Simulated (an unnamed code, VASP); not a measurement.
## Cross-check of LaP between VASP and the unnamed code

Aim: how closely do two programs agree when they are given the same cell, functional and k mesh? The cell comes out of the VASP series on this material, whose earlier steps may have relaxed, scaled or displaced it; both programs get it as it stands.

Calculated with the unnamed code; plane waves, with VASP 6.6.1 beside it; relaxation of cell and atoms at PBEsol.

## Step 1: The structure

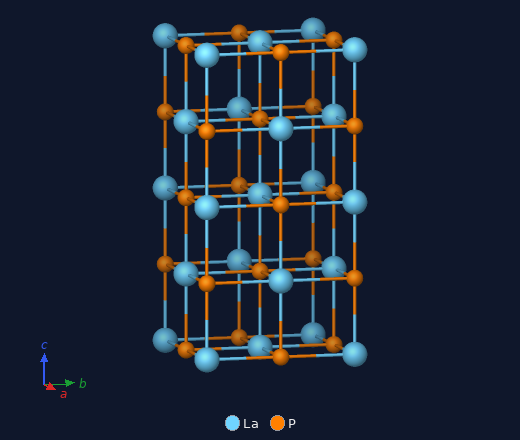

Start, viewed slightly off an axis; lanthanum blue, phosphorus orange. 1×1×2 cells are drawn. This picture shows the conventional cell, with its axes. Some periodic images of atoms are drawn too.

## Step 2: unnamed code: relaxation of cell and atoms, PBEsol

The unnamed code runs on its default PAW (the set named soft_2) files.

The relaxed volume is the usual yardstick between codes: its relative difference is about their pressure difference at one cell divided by the bulk modulus.

The input, input.yaml:

```yaml
crystal:
  lattice:
    - [0.0, 2.9883543594, 2.9883543594]
    - [2.9883543594, 0.0, 2.9883543594]
    - [2.9883543594, 2.9883543594, 0.0]
  atoms:
    - { symbol: La, position: [0.0, 0.0, 0.0] }
    - { symbol: P, position: [0.5, 0.5, 0.5] }
hamiltonian:
  xc: pbesol
  pseudopotentials: { kind: paw }
kpoints:
  mp_grid: { grid: [10, 10, 10] }
scf:
  occupations: { method: gaussian, width: 0.05 }
relax:
  f_tol: 0.01
  max_steps: 60
  cell: { stress_tol: 0.05 }
output:
  forces: true
  stress: true
  write_density: true
  write_potential: true
  elf: true
  volumetric_format: npy
```

The run is started by

```console
dft run input.yaml --threads 4 --pin off --max-ram 9216MiB --backend cpu --events-out ev --progress --plain --runs-dir out
```

Numbers of over 12 decimals in the logs are rounded to 6 here.

What it wrote:

```text
Engine: dft, aarch64-unknown-linux-gnu
Pseudopotentials: kind: paw
Pseudopotential: La, paw, valence charge 11, recommended cutoff 420 eV (normal), La.paw
Pseudopotential: P, paw, valence charge 5, recommended cutoff 420 eV (normal), P.paw
Functional definition: PBEsol
  exchange = pbesol_x
  correlation = pbesol_c
Crystal: 2 atoms, lattice volume = 53.374 Å³
Basis set: ecut = 420 eV, 1037 PW (Γ), exchange–correlation on 60×60×60 points (8 copies of the dense FFT grid, shifted against one another)
Bands: 12, of which v1, the nominal top of the filled ones, is band 8 counted from 1 (7 counted from 0)
Symmetry: 48 space group operations
Space group: Fm-3m (ITA 225), of the structure as read, at distance tolerance 3.8e-5 Å
k-points: 47 of 1000
Non-local potential: La, projectors of the file, l = 0: 3, l = 1: 2, l = 2: 2, l = 3: 3
Non-local potential: P, projectors of the file, l = 0: 2, l = 1: 2, l = 2: 2
PAW form: soft (Blöchl's): semilocal exchange-correlation on the pseudo side does not see the compensation charge
PAW frozen core: La, regenerated for the run's functional, and the local potential with it (the file was generated under x = pbe(κ = 0.804, μ = 0.219515), c = pbe(β = 0.066725))
PAW frozen core: P, regenerated for the run's functional, and the local potential with it (the file was generated under x = pbe(κ = 0.804, μ = 0.219515), c = pbe(β = 0.066725))
PAW one-centre angular grid: La, 590 points (default); XC on 64 Gauss nodes
PAW one-centre angular grid: P, 110 points (default); XC on 64 Gauss nodes
Initial density: superposition of atomic densities (neutral atoms: chi_scale 0, normalization atom), corrected by the library's trained network
Initial wavefunctions: pseudopotential atomic-orbital guess
Functional: x = pbesol(κ = 0.804, μ = 0.123457), c = pbesol(β = 0.046)
SCF iter   1: F=—  HF=-6904.436987 eV  |F-HF|=—  |Δ(HF+E_count)|=         —  Δρ=3.40e-3  dr2=1.16e-2  ethr=1.77e-3  ⟨swp⟩=5.2  Hψ=3073  notcnv=0
preconditioner: auto → none  [insulator: Δε(μ)=0.155 eV  Ē_g=10.911 eV  σ=0.050 eV  W_gap=0.57  n_scr=14 (ndim 8)  ℏωp=19.0 eV  f_vac=0.000  D(μ)=0.35/eV (n_scr^D=0)  ε∞_Penn≈4.0]
SCF iter   2: F=—  HF=-6904.433820 eV  |F-HF|=—  |Δ(HF+E_count)|=   3.17e-3  Δρ=1.42e-3  dr2=1.86e-3  ethr=7.25e-5  ⟨swp⟩=2.3  Hψ=1370  notcnv=0
SCF iter   3: F=—  HF=-6904.433324 eV  |F-HF|=—  |Δ(HF+E_count)|=   4.96e-4  Δρ=5.96e-4  dr2=1.54e-4  ethr=1.16e-5  ⟨swp⟩=2.1  Hψ=987  notcnv=0
SCF iter   4: F=—  HF=-6904.433329 eV  |F-HF|=—  |Δ(HF+E_count)|=   4.47e-6  Δρ=2.18e-4  dr2=1.28e-5  ethr=9.65e-7  ⟨swp⟩=2.4  Hψ=751  notcnv=0
SCF iter   5: F=—  HF=-6904.433329 eV  |F-HF|=—  |Δ(HF+E_count)|=   2.11e-7  Δρ=1.92e-5  dr2=1.16e-7  ethr=8.01e-8  ⟨swp⟩=1.6  Hψ=723  notcnv=0
SCF iter   6: F=-6904.433329 eV  HF=-6904.433329 eV  |F-HF|=0.00e0  |Δ(HF+E_count)|=   4.25e-8  Δρ=1.60e-6  dr2=7.23e-10  ethr=6.25e-10  ⟨swp⟩=8.4  Hψ=3300  notcnv=0
SCF 1 converged in 6 iterations: F = -6904.433329 eV  dr2 = 7.23e-10
  greatest PAW one-centre occupation: 0.972 electrons in one spin orbital (limit 2), on the La atom at site 0 (counted from 0), in its partial waves of l = 0
relax step   1: F+E_penalty+E_count = -6904.43332868 eV  Δ(F+E_penalty+E_count) = +0.000e0 eV  max|allowed force component| = 1.545e-30 eV/Å  Δτ_max = 0.0000 Å  P = +0.065 GPa  Ω = 53.374 Å³  (6 SCF iters, dr2 threshold 1.00e-7 eV, accepted)
[...]
relax step   2: F+E_penalty+E_count = -6904.43331961 eV  Δ(F+E_penalty+E_count) = +9.075e-6 eV  max|allowed force component| = 8.710e-31 eV/Å  Δτ_max = 0.0000 Å  P = -0.074 GPa  Ω = 53.469 Å³  energy of the carried Pulay correction = -6.298e-6 eV  (4 SCF iters, dr2 threshold 1.05e-8 eV, rejected (line search))
[...]
relax step   3: F+E_penalty+E_count = -6904.43333476 eV  Δ(F+E_penalty+E_count) = -6.073e-6 eV  max|allowed force component| = 8.053e-31 eV/Å  Δτ_max = 0.0000 Å  P = -0.000 GPa  Ω = 53.418 Å³  energy of the carried Pulay correction = -2.942e-6 eV  (5 SCF iters, accepted)
[...]
relax step   4: F+E_penalty+E_count = -6904.43333717 eV  Δ(F+E_penalty+E_count) = -2.414e-6 eV  max|allowed force component| = 1.759e-30 eV/Å  Δτ_max = 0.0000 Å  P = +0.000 GPa  Ω = 53.418 Å³  stress off target by 1.04e-5 GPa  SCF on the basis re-selected at this cell (its energy is not comparable with the rows above)  (3 SCF iters)
basis re-selected at this cell: Δ(F+E_penalty+E_count) = -2.414e-6 eV, ΔP = +0.000 GPa vs the last step (what re-selecting the basis moved, of the pressure what is left beyond the Pulay correction that the steps carried, after the strain that the cell walked since its last selection, with what the two solves' SCF thresholds leave and, on support functions, any second-order correction that the steps lacked; it is no m [...]
SCF converged after 3 iterations
Free energy (F): -6904.433337 eV
Harris-Foulkes:  -6904.433337 eV  (|F-HF|=1.00e-11)
Internal energy: -6904.432859 eV  (E = F + TS)
E sigma→0 (E₀):  -6904.433098 eV
Entropy (-TS):   -0.000479 eV (-0.239 meV/atom)
Fermi energy:    9.093683 eV
--- Per-component energies (eV) ---
  E_band       = -34.260512
  E_kinetic    = 262.022387
  E_local      = -383.312690  (includes V_loc(G=0)·N_el)
  E_nonlocal   = 131.608208
  E_hartree    = 118.466696
  E_xc         = -199.747051
  E_vxc        = -208.397543  (∫ρ·V_xc dr)
  E_paw        = -5883.171141  (= ΣΔE_a)
  E_vpaw       = -73.114248  (= ΣTr[D̂ρ^β])
  E_aug_tail   = 0.000003  (compensation charges beyond the density's cutoff)
  E_ewald      = -950.514877
  E_core_change = 0.215606  (= ΣΔE_core)
  E_smearing   = -0.000479  (= −TS)
  E_closure    = 0.000000  (closes the sum)
  Σ components = -6904.433337   (vs F -6904.433337, Δ=0.00e0)
--- Forces (eV/Å), atoms counted from 1 ---
  atom   1  La    -0.00000000     0.00000000    -0.00000000
  atom   2  P      0.00000000    -0.00000000    -0.00000000
  max |Σ_I F_I| component: 2.79e-30 eV/Å
--- Stress (GPa, compression-positive) ---
        0.000010      -0.000000      -0.000000
       -0.000000       0.000010      -0.000000
       -0.000000      -0.000000       0.000010
  P = ⅓ Tr σ = 0.0000 GPa (0.000 kbar)
--- Band table (eV; the first three rows and the last of 47) ---
  k-point 0: bands = [... 4 lower, -0.0779, 9.2354, 9.2354, 9.2354, 10.8739, 10.8739, 10.8739, 11.7776]
  k-point 1: bands = [... 4 lower, 0.0695, 8.7554, 8.9264, 8.9264, 10.8780, 11.0187, 11.0187, 11.9596]
  k-point 2: bands = [... 4 lower, 0.4539, 7.8180, 8.3536, 8.3536, 10.9358, 11.3616, 11.3616, 12.1534]
  k-point 46: bands = [... 4 lower, 0.6986, 7.5509, 8.1667, 8.1909, 10.8794, 11.7104, 12.1656, 12.1963]
--- Relaxed structure (3 steps of the walk, 2 accepted, 1 SCFs on fresh bases) ---
  F+E_penalty+E_count = -6904.43333717 eV   max|allowed force component| = 1.759e-30 eV/Å   (the final SCF, on the basis selected at the relaxed cell)
  cell:  # Å, volume = 53.4183 Å³
    - [0, 2.989188, 2.989188]
    - [2.989188, 0, 2.989188]
    - [2.989188, 2.989188, 0]
  atoms:
    - { symbol: La, position: [0, 0, 0] }
    - { symbol: P, position: [0.5, 0.5, 0.5] }
```

Wall time 4.1 s (4 threads of Arm Neoverse N1, shared host); peak memory 0.38 GiB.

## Step 3: VASP: relaxation of cell and atoms, PBEsol

The same cell, functional, mesh and smearing now go to VASP, with its own data sets and cutoff.

Lines of VASP's logs that name or quote its potential files are left out.

The input, INCAR:

```
SYSTEM = LaP
PREC = Accurate
ENCUT = 500
EDIFF = 1E-07
NELM = 100
ISMEAR = 0
SIGMA = 0.05
LREAL = .FALSE.
ALGO = Normal
GGA = PS
NBANDS = 14
LASPH = .TRUE.
LORBIT = 11
LWAVE = .FALSE.
LCHARG = .FALSE.
KPAR = 4
IBRION = 2
NSW = 50
ISIF = 3
EDIFFG = -0.002
```

The input, POSCAR:

```
LaP
1.0
    0.0000000000      2.9883543594      2.9883543594
    2.9883543594      0.0000000000      2.9883543594
    2.9883543594      2.9883543594      0.0000000000
La P
1 1
Direct
    0.0000000000      0.0000000000      0.0000000000
    0.5000000000      0.5000000000      0.5000000000
```

The input, KPOINTS:

```
Automatic mesh
0
Gamma
10 10 10
0 0 0
```

The projector-augmented-wave data sets are La and P (PBE family, release 64).

The run is started by

```console
mpirun -np 4 vasp_std
```

What it wrote:

```text
[banner, memory and clock lines left out]
running    4 mpi-ranks, on    1 nodes
 distrk:  each k-point on    1 cores,    4 groups
 distr:  one band on    1 cores,    1 groups

 POSCAR found type information on POSCAR LaP
 POSCAR found :  2 types and       2 ions
|                                                                             |
|               ----> ADVICE to this user running VASP <----                  |
|                                                                             |
|     You enforced a specific xc type in the INCAR file but a different       |
|     [... a line on the potential file left out ...]
|     I HOPE YOU KNOW WHAT YOU ARE DOING!                                     |
|                                                                             |

 LDA part: xc-table for (Slater+PW92), standard interpolation
 POSCAR, INCAR and KPOINTS ok, starting setup
 FFT: planning ... GRIDC
 FFT: planning ... GRID_SOFT
 FFT: planning ... GRID
 WAVECAR not read
 entering main loop
       N       E                     dE             d eps       ncg     rms          rms(c)
DAV:   1     0.125552149944E+03    0.12555E+03   -0.56350E+03  1340   0.145E+03
DAV:   2    -0.955200901501E+00   -0.12651E+03   -0.11929E+03  1684   0.212E+02
DAV:   3    -0.139582627950E+02   -0.13003E+02   -0.12253E+02  1970   0.101E+02
DAV:   4    -0.144985814077E+02   -0.54032E+00   -0.53632E+00  2388   0.174E+01
DAV:   5    -0.145304761457E+02   -0.31895E-01   -0.31876E-01  1934   0.377E+00    0.403E+00
DAV:   6    -0.142400802751E+02    0.29040E+00   -0.10889E+00  2204   0.482E+00    0.268E+00
DAV:   7    -0.142269251023E+02    0.13155E-01   -0.76193E-02  2266   0.174E+00    0.127E+00
DAV:   8    -0.142257743176E+02    0.11508E-02   -0.23697E-02  2068   0.166E+00    0.212E-01
DAV:   9    -0.142261040493E+02   -0.32973E-03   -0.21841E-03  2438   0.418E-01    0.181E-01
DAV:  10    -0.142269393715E+02   -0.83532E-03   -0.74292E-03  2112   0.814E-01    0.691E-02
DAV:  11    -0.142267329851E+02    0.20639E-03   -0.18786E-03  2344   0.401E-01    0.394E-02
DAV:  12    -0.142267941029E+02   -0.61118E-04   -0.23179E-04  2104   0.105E-01    0.277E-02
DAV:  13    -0.142268220947E+02   -0.27992E-04   -0.12895E-04  2268   0.630E-02    0.173E-02
DAV:  14    -0.142268256391E+02   -0.35443E-05   -0.98809E-05  2024   0.817E-02    0.299E-03
DAV:  15    -0.142268259480E+02   -0.30892E-06   -0.74023E-06  2096   0.287E-02    0.385E-03
DAV:  16    -0.142268259448E+02    0.32514E-08   -0.95073E-07  2026   0.660E-03
   1 F= -.14226826E+02 E0= -.14226604E+02  d E =-.142268E+02
 curvature:   0.00 expect dE= 0.000E+00 dE for cont linesearch  0.000E+00
 trial: gam= 0.00000 g(F)=  0.180E-60 g(S)=  0.138E-10 ort = 0.000E+00 (trialstep = 0.100E+01)
 search vector abs. value=  0.114E-09
 reached required accuracy - stopping structural energy minimisation
```

Parts of OUTCAR (step 3):

```text
ion  position               nearest neighbor table
   1  0.000  0.000  0.000-   2 2.99   2 2.99   2 2.99   2 2.99   2 2.99   2 2.99
   2  0.500  0.500  0.500-   1 2.99   1 2.99   1 2.99   1 2.99   1 2.99   1 2.99

  LATTYP: Found a face centered cubic cell.
 ALAT       =     5.9767087188

 Subroutine GETGRP returns: Found 48 space group operations
 (whereof 48 operations were pure point group operations)

The static configuration has the point symmetry O_h .

 Found     47 irreducible k-points:

   k-points           NKPTS =     47   k-points in BZ     NKDIM =     47   number of bands    NBANDS=     14

   dimension x,y,z NGX =    32 NGY =   32 NGZ =   32
   dimension x,y,z NGXF=    64 NGYF=   64 NGZF=   64

   ENCUT  =  500.0 eV  36.75 Ry    6.06 a.u.   7.71  7.71  7.71*2*pi/ulx,y,z

   NELECT =      16.0000    total number of electrons

 k-points in reciprocal lattice and weights: Automatic mesh
   0.00000000  0.00000000  0.00000000       0.001
   0.10000000  0.00000000  0.00000000       0.008
   0.20000000  0.00000000  0.00000000       0.008
   0.30000000  0.00000000  0.00000000       0.008
   0.40000000  0.00000000  0.00000000       0.008
   0.50000000  0.00000000  0.00000000       0.004
   0.10000000  0.10000000  0.00000000       0.006
   0.20000000  0.10000000  0.00000000       0.024
   0.30000000  0.10000000  0.00000000       0.024
[...]
-0.30000000  0.40000000  0.20000000       0.024
  -0.30000000  0.50000000  0.20000000       0.012

 average (electrostatic) potential at core
       1 -96.3704       2 -80.1842

 E-fermi :   6.5439

 k-point     1 :       0.0000    0.0000    0.0000
  band No.  band energies     occupation
      1     -25.0480      2.00000
      2      -8.5686      2.00000
      3      -8.5686      2.00000
      4      -8.5686      2.00000
      5      -2.6324      2.00000
      6       6.6937      0.00002
      7       6.6937      0.00002
      8       6.6937      0.00002
      9       8.3125      0.00000
     10       8.3125      0.00000
    ...

 k-point     2 :       0.1000    0.0000    0.0000
  band No.  band energies     occupation
    ...
      4      -8.5741      2.00000
      5      -2.4851      2.00000
      6       6.2070      2.00000
      7       6.3778      2.00000
      8       6.3778      2.00000
      9       8.3337      0.00000
     10       8.4630      0.00000
     11       8.4630      0.00000
     12       9.4461      0.00000
     13       9.4461      0.00000
    ...

 k-point     3 :       0.2000    0.0000    0.0000
  band No.  band energies     occupation
    ...
      4      -8.5884      2.00000
      5      -2.1013      2.00000
      6       5.2641      2.00000
      7       5.7980      2.00000
      8       5.7980      2.00000
      9       8.4090      0.00000
     10       8.8254      0.00000
     11       8.8254      0.00000
     12       9.7018      0.00000
     13       9.7018      0.00000
    ...

  Total        0.0000138      0.0000138      0.0000138     -0.0000000      0.0000000     -0.0000000
  in kB        0.0004140      0.0004140      0.0004140     -0.0000000      0.0000000     -0.0000000
  external PRESSURE =       0.0004140 kB  Pullay stress =       0.0000000 kB

  energy-cutoff  :      500.00
  volume of cell :       53.37
      direct lattice vectors                 reciprocal lattice vectors
     0.000000000  2.988354359  2.988354359    -0.167316168  0.167316168  0.167316168
     2.988354359  0.000000000  2.988354359     0.167316168 -0.167316168  0.167316168
     2.988354359  2.988354359  0.000000000     0.167316168  0.167316168 -0.167316168

 POSITION                                       TOTAL-FORCE (eV/Angst)
 -----------------------------------------------------------------------------------
      0.00000      0.00000      0.00000        -0.000000     -0.000000     -0.000000
      2.98835      2.98835      2.98835         0.000000      0.000000      0.000000
 -----------------------------------------------------------------------------------
    total drift:                                0.000000     -0.000000     -0.000000

  FREE ENERGIE OF THE ION-ELECTRON SYSTEM (eV)
  ---------------------------------------------------
  free  energy   TOTEN  =       -14.2268259448 eV

  energy  without entropy=      -14.2263811373  energy(sigma->0) =      -14.22660354

 reached required accuracy - stopping structural energy minimisation

 total charge
# of ion       s       p       d       f       tot
--------------------------------------------------
    1        2.034   5.651   0.699   0.129   8.514
    2        1.038   1.499   0.000   0.000   2.537
--------------------------------------------------
tot          3.072   7.151   0.699   0.129  11.051

[... 3 further parts left out ...]
```

CONTCAR:

```
LaP
   1.00000000000000
     0.0000000000000000    2.9883543594000002    2.9883543594000002
     2.9883543594000002    0.0000000000000000    2.9883543594000002
     2.9883543594000002    2.9883543594000002    0.0000000000000000
  La              P
     1     1
Direct
     0.0000000000000000    0.0000000000000000    0.0000000000000000
     0.5000000000000000    0.5000000000000000    0.5000000000000000
```

## Step 4: Comparison

Known differences besides the PAW data sets themselves: both relaxations stop at a tolerance, which leaves soft axes loose, and VASP keeps its plane-wave basis; the cutoff is 420 eV in the unnamed code and 500 eV in VASP; the unnamed code makes its cores anew for this functional, VASP keeps those of its PBE data sets; the unnamed code adds a Pulay correction to the stress that steers its cell, VASP none. Total energies have different zeros and are not compared.

The two programs side by side:

```csv
quantity,unnamed code,VASP,difference
volume (Å³),53.42,53.37,+0.08 %
"edge a after relaxation, in the typed setting (Å)",4.227,4.226,+0.03 %
```

The walks stopped with 0.00 GPa left in the unnamed code and 0.00 GPa in VASP; each walk ends within a tolerance, so the volume difference is uncertain by about these residues over the bulk modulus, most in soft cells.

## Step 5: What came out

```json
{
 "difference in volume (relaxation of cell and atoms, PBEsol)": "0.084 %"
}
```

**Reading.** The difference in volume is 0.084 % (relaxation of cell and atoms, PBEsol), within the 1.2 % picked in this series as the mark of a large difference, as far as the stopping tolerances let one tell. How closely two codes agree says nothing of how well the functional describes the real material.

[Lines on the potential files, build, host, timing and source positions are cut from VASP's logs without a mark.]

[Logs are printed without paths, hosts, clocks, repeated set-up lines and the standing remarks that a program may print on its own settings, such as how far it seeks lower states.]

[Hosts, paths, dates, database ids (printed as entryN), source tags and the programs' standing remarks are cut or masked in the printed files.]
